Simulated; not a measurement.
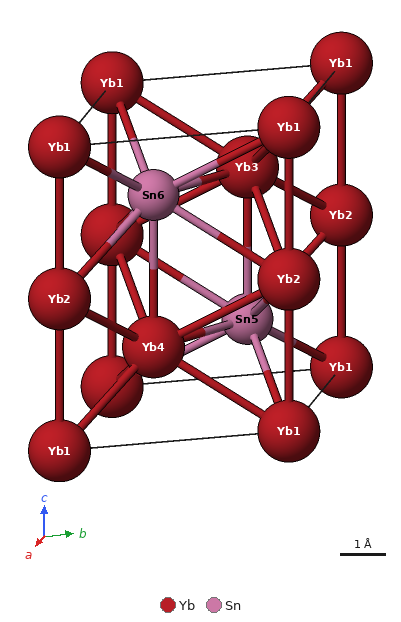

Figure 1. The structure (ball-and-stick view of the cell of the calculation, seen slightly off an axis; atoms are numbered from 1 in the order of the input). An atom can appear more than once, as a periodic image. Near neighbours in the periodic cell (some may lie outside the picture): Yb has 6 Sn at 3.58 Å and 8 Yb at 3.54 to 3.58 Å; Yb has 5 Sn at 3.11 to 3.54 Å and 6 Yb at 3.58 Å; Sn has 11 Yb at 3.11 to 3.58 Å.

Run report: Yb$_{2}$Sn, single-point calculation

System: Yb$_{2}$Sn (P6₃/mmc, 6 atoms in the cell).
Method: DFT PBE, scalar-relativistic, plane waves, PAW, no spin polarisation.

The structure derives from an entry of the Crystallography Open Database. Figures and captions count atoms from 1; the log counts them from 0 in places.

### Input file
```yaml
crystal:
  lattice:
    - [5.38884317, 0.0, 0.0]
    - [-2.69442158, 4.66687508, 0.0]
    - [0.0, 0.0, 7.08646561]
  atoms:
    - { symbol: Yb, position: [0.0, 0.0, 0.0] }
    - { symbol: Yb, position: [0.0, 0.0, 0.5] }
    - { symbol: Yb, position: [0.3333333333, 0.6666666667, 0.75] }
    - { symbol: Yb, position: [0.6666666667, 0.3333333333, 0.25] }
    - { symbol: Sn, position: [0.3333333333, 0.6666666667, 0.25] }
    - { symbol: Sn, position: [0.6666666667, 0.3333333333, 0.75] }
basis:
  ecutwfc: 420
kpoints:
  mp_grid: { grid: [6, 6, 4] }
hamiltonian:
  xc: pbe
scf:
  occupations: { method: gaussian, width: 0.1 }
output:
  forces: true
  stress: true
  eigenvalues: true
```

Launch command:
```bash
dft run input.yaml --threads 8 --pin off --max-ram 14336MiB --backend cpu --events-out ev --progress --plain --runs-dir out
```

### What the program printed
```
Engine: dft, x86_64-unknown-linux-gnu
Pseudopotentials: kind: paw
Pseudopotential: Yb, paw, valence charge 24, recommended cutoff 420 eV (normal), Yb.paw
Pseudopotential: Sn, paw, valence charge 14, recommended cutoff 420 eV (normal), Sn.paw
Functional definition: PBE
  parameter kappa = 0.804
  parameter beta = 0.06672455060314922
  exchange = pbe_x(kappa = kappa, mu = beta*pi^2/3)
  correlation = pbe_c(beta = beta)
Crystal: 6 atoms, lattice volume = 178.218 Å³
Basis set: ecut = 420 eV, 3461 PW (Γ), exchange–correlation on 80×80×96 points (8 copies of the dense FFT grid, shifted against one another)
Bands: 75, of which v1, the nominal top of the filled ones, is band 62 counted from 1 (61 counted from 0)
Symmetry: 24 space group operations
Space group: P63/mmc (ITA 194), of the structure as read, at distance tolerance 5.6e-5 Å
k-points: 21 of 144
Non-local potential: Yb, projectors of the file, l = 0: 3, l = 1: 2, l = 2: 2, l = 3: 3
Non-local potential: Sn, projectors of the file, l = 0: 2, l = 1: 2, l = 2: 2, l = 3: 2
PAW form: soft (Blöchl's): semilocal exchange-correlation on the pseudo side does not see the compensation charge
PAW one-centre angular grid: Yb, 590 points (default); XC on 64 Gauss nodes
PAW one-centre angular grid: Sn, 590 points (default); XC on 64 Gauss nodes
Initial density: superposition of atomic densities (neutral atoms: chi_scale 0, normalization atom), corrected by the library's trained network
Initial wavefunctions: pseudopotential atomic-orbital guess
Functional: x = pbe(κ = 0.804, μ = 0.2195149727645171), c = pbe(β = 0.06672455060314922)
SCF iter   1: F=—  HF=-67232.109826 eV  |F-HF|=—  |Δ(HF+E_count)|=         —  Δρ=7.50e-3  dr2=8.30e-2  ethr=1.77e-3  ⟨swp⟩=7.0  Hψ=6595  notcnv=0  defer=1
preconditioner: auto → Kerker (q_TF=auto, 2.568 Å⁻¹)  [metal: Δε(μ)=0.050 eV  Ē_g=11.536 eV  σ=0.100 eV  W_gap=0.27  n_scr=52 (ndim 8)  ℏωp=30.0 eV  f_vac=0.000  D(μ)=4.10/eV (n_scr^D=22)]
SCF iter   2: F=—  HF=-67232.089586 eV  |F-HF|=—  |Δ(HF+E_count)|=   2.02e-2  Δρ=2.89e-3  dr2=1.42e-2  ethr=6.69e-5  ⟨swp⟩=2.5  Hψ=3148  notcnv=0  defer=1
SCF iter   3: F=—  HF=-67232.084175 eV  |F-HF|=—  |Δ(HF+E_count)|=   5.41e-3  Δρ=1.07e-3  dr2=2.86e-3  ethr=1.14e-5  ⟨swp⟩=1.0  Hψ=1446  notcnv=0  defer=1
SCF iter   4: F=—  HF=-67232.083638 eV  |F-HF|=—  |Δ(HF+E_count)|=   5.37e-4  Δρ=1.94e-4  dr2=7.35e-5  ethr=2.31e-6  ⟨swp⟩=2.0  Hψ=2728  notcnv=0  defer=1
SCF iter   5: F=—  HF=-67232.083880 eV  |F-HF|=—  |Δ(HF+E_count)|=   2.41e-4  Δρ=1.30e-4  dr2=5.28e-5  ethr=5.93e-8  ⟨swp⟩=3.0  Hψ=2778  notcnv=0  defer=1
SCF iter   6: F=—  HF=-67232.083838 eV  |F-HF|=—  |Δ(HF+E_count)|=   4.17e-5  Δρ=4.57e-5  dr2=6.95e-6  ethr=4.26e-8  ⟨swp⟩=2.0  Hψ=2371  notcnv=0  defer=1
SCF iter   7: F=—  HF=-67232.083837 eV  |F-HF|=—  |Δ(HF+E_count)|=   1.18e-6  Δρ=2.81e-5  dr2=1.40e-6  ethr=5.60e-9  ⟨swp⟩=2.0  Hψ=2709  notcnv=0  defer=1
SCF iter   8: F=—  HF=-67232.083836 eV  |F-HF|=—  |Δ(HF+E_count)|=   3.67e-7  Δρ=8.20e-6  dr2=1.68e-7  ethr=1.13e-9  ⟨swp⟩=2.0  Hψ=2648  notcnv=0  defer=1
SCF iter   9: F=-67232.083836 eV  HF=-67232.083836 eV  |F-HF|=2.32e-8  |Δ(HF+E_count)|=   1.83e-8  Δρ=3.57e-6  dr2=1.58e-8  ethr=8.06e-11  ⟨swp⟩=12.5  Hψ=9267  notcnv=0
SCF 1 converged in 9 iterations: F = -67232.083836 eV  dr2 = 1.58e-8
  greatest PAW one-centre occupation: 0.997 electrons in one spin orbital (limit 2), on the Yb atom at site 1 (counted from 0), in its partial waves of l = 0
SCF converged after 9 iterations
Free energy (F): -67232.083836 eV
Harris-Foulkes:  -67232.083836 eV  (|F-HF|=2.32e-8)
Internal energy: -67232.057205 eV  (E = F + TS)
E sigma→0 (E₀):  -67232.070520 eV
Entropy (-TS):   -0.026632 eV (-4.439 meV/atom)
Fermi energy:    11.900783 eV
--- Per-component energies (eV) ---
  E_band       = 9.610946
  E_kinetic    = 1795.760578
  E_local      = -26107.447282  (includes V_loc(G=0)·N_el)
  E_nonlocal   = 2135.509084
  E_hartree    = 11721.630955
  E_xc         = -1419.308115
  E_vxc        = -1007.342102  (∫ρ·V_xc dr)
  E_paw        = -37692.348784  (= ΣΔE_a)
  E_vpaw       = -250.134999  (= ΣTr[D̂ρ^β])
  E_aug_tail   = 0.000010  (compensation charges beyond the density's cutoff)
  E_ewald      = -17665.853652
  E_smearing   = -0.026632  (= −TS)
  E_closure    = 0.000000  (closes the sum)
  Σ components = -67232.083836   (vs F -67232.083836, Δ=0.00e0)
--- Forces (eV/Å), atoms counted from 1 ---
  atom   1  Yb    -0.00000000    -0.00000000     0.00000000
  atom   2  Yb    -0.00000000     0.00000000    -0.00000000
  atom   3  Yb    -0.00000000     0.00000000     0.00000000
  atom   4  Yb     0.00000000     0.00000000     0.00000000
  atom   5  Sn     0.00000000     0.00000000     0.00000000
  atom   6  Sn    -0.00000000    -0.00000000     0.00000000
  max |Σ_I F_I| component: 6.94e-18 eV/Å
--- Stress (GPa, compression-positive) ---
       -0.715935       0.000000       0.000000
       -0.000000      -0.715935       0.000000
        0.000000       0.000000      -1.899042
  P = ⅓ Tr σ = -1.1103 GPa (-11.103 kbar)
--- Band table (eV; the first three rows and the last of 21) ---
  k-point 0: bands = ["-39.6272", "-39.6148", "-39.5376", "-39.5360", "-12.1563", "-12.1178", "-12.1178", "-11.9980", "-11.9980", "-11.9673", "-11.9673", "-11.9497", "-11.9234", "-11.8692", "-11.8692", "-11.8235", "-8.8158", "-8.8150", "-8.8084", "-8.8084", "-8.8064", "-8.8064", "-8.8057", "-8.8057", "-8.7986", "-8.7986", "3.7272", "5.1712", "8.8820", "9.9660", "9.9660", "10.8411", "10.8411", "11.1861", "11.4686", "11.5185", "11.5647", "11.5647", "11.5868", "11.5891", "11.6196", "11.6277", "11.6277", "11.6368", "11.6371", "11.6371", "11.6422", "11.6463", "11.6463", "11.6484", "11.6484", "11.6524", "11.6577", "11.6577", "11.6627", "11.6699", "11.6699", "11.6809", "11.6921", "11.7928", "11.7928", "11.9114", "12.4417", "12.4417", "12.7746", "12.7746", "13.0615", "13.3492", "13.3899", "15.2366", "15.2366", "15.7941", "15.7941", "16.4832", "16.4832"]
  k-point 1: bands = ["-39.6254", "-39.6167", "-39.5374", "-39.5362", "-12.1187", "-12.1068", "-12.1068", "-12.0336", "-12.0336", "-11.9672", "-11.9349", "-11.9349", "-11.9180", "-11.8771", "-11.8771", "-11.8529", "-8.8144", "-8.8137", "-8.8081", "-8.8081", "-8.8067", "-8.8067", "-8.8045", "-8.8045", "-8.7996", "-8.7996", "3.9070", "4.9203", "9.1230", "10.0505", "10.0505", "10.6425", "10.6425", "11.0083", "11.4127", "11.5501", "11.5728", "11.5728", "11.5859", "11.5933", "11.6089", "11.6212", "11.6277", "11.6277", "11.6302", "11.6302", "11.6361", "11.6361", "11.6495", "11.6513", "11.6513", "11.6565", "11.6575", "11.6575", "11.6654", "11.6654", "11.6713", "11.6736", "11.6780", "11.7071", "11.7071", "11.8824", "12.1782", "12.7275", "12.7275", "12.8524", "12.8524", "13.2335", "15.3700", "15.3700", "15.3791", "15.6852", "15.6852", "15.9600", "16.4185"]
  k-point 2: bands = ["-39.6211", "-39.6211", "-39.5367", "-39.5367", "-12.0763", "-12.0763", "-12.0763", "-12.0763", "-12.0327", "-12.0327", "-11.8999", "-11.8999", "-11.8999", "-11.8999", "-11.8976", "-11.8976", "-8.8127", "-8.8127", "-8.8074", "-8.8074", "-8.8074", "-8.8074", "-8.8020", "-8.8020", "-8.8020", "-8.8020", "4.3789", "4.3789", "9.8886", "9.8886", "10.2965", "10.2965", "10.2965", "10.2965", "11.5465", "11.5465", "11.5879", "11.5879", "11.5963", "11.5963", "11.5963", "11.5963", "11.6049", "11.6049", "11.6365", "11.6365", "11.6365", "11.6365", "11.6479", "11.6479", "11.6479", "11.6479", "11.6548", "11.6548", "11.6686", "11.6686", "11.6686", "11.6686", "11.6696", "11.6696", "11.7071", "11.7071", "12.8179", "12.8179", "12.9428", "12.9428", "12.9428", "12.9428", "15.6084", "15.6084", "15.6085", "15.6085", "16.2362", "16.2362", "16.3927"]
  k-point 20: bands = ["-39.6200", "-39.6200", "-39.5378", "-39.5378", "-12.1331", "-12.1331", "-12.0837", "-12.0837", "-12.0162", "-12.0162", "-11.9280", "-11.9280", "-11.8928", "-11.8928", "-11.8295", "-11.8295", "-8.8238", "-8.8238", "-8.8186", "-8.8186", "-8.8056", "-8.8056", "-8.8026", "-8.8026", "-8.8001", "-8.8001", "5.1343", "5.1343", "8.6978", "8.6978", "9.2728", "9.2728", "10.8345", "10.8345", "11.5594", "11.5594", "11.5685", "11.5685", "11.5750", "11.5750", "11.6029", "11.6029", "11.6049", "11.6049", "11.6116", "11.6116", "11.6186", "11.6186", "11.6383", "11.6383", "11.6389", "11.6389", "11.6625", "11.6625", "11.6800", "11.6800", "11.6925", "11.6925", "11.6963", "11.6963", "11.7714", "11.7714", "13.1240", "13.1240", "13.5902", "13.5902", "13.9385", "13.9385", "14.0485", "14.0485", "15.0172", "15.0172", "16.0524", "16.0524", "16.2124"]
```

### Summary

```tsv
quantity	value
outcome	converged
space group (tolerance 0.01 Å)	P6₃/mmc (194)
electrons treated	124
free energy	−67232.0838 eV
Fermi energy	11.901 eV
gap on the k-point mesh	none (metallic)
pressure	−1.11 GPa
largest force (length of the vector)	under 0.001 eV/Å
hardware	8 threads of Intel Xeon (Granite Rapids), 32 GiB of memory available, shared host
wall time	1.3 s (CPU time 8.6 s)
peak memory	0.99 GiB
```
